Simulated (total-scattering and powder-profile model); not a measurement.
# How far must one measure? G(r) of RhB and the range of Q

RhB, hexagonal, space group P6₃/mmc (No. 194); a = 3.377 Å and c = 4.096 Å (computed by DFT). G(r) was computed from the structure for X-rays, with the data cut at Q = 8 and 24 Å⁻¹.

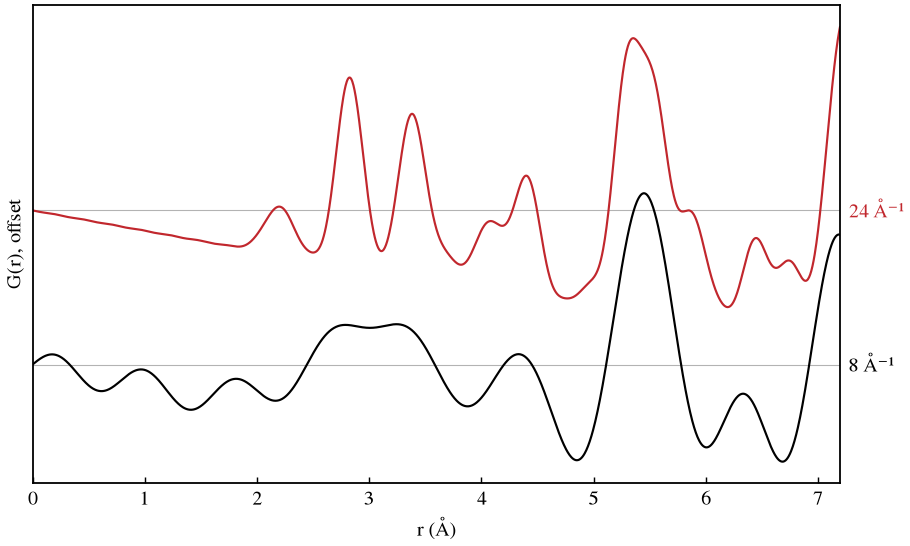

Two distances can be told apart only if they differ by about π/Q_max, which is 0.39 Å at 8 Å⁻¹ and 0.13 Å at 24 Å⁻¹. Thermal motion sets another limit: the pairs at the first distance alone give a peak about 0.35 Å wide, however far the data go. The cut also leaves ripples around every peak, with a period of about 2π/Q_max, 0.79 Å in the lowest curve. They are no distances, though they look like small peaks. Whether RhB takes this structure at room conditions isn't tested here.
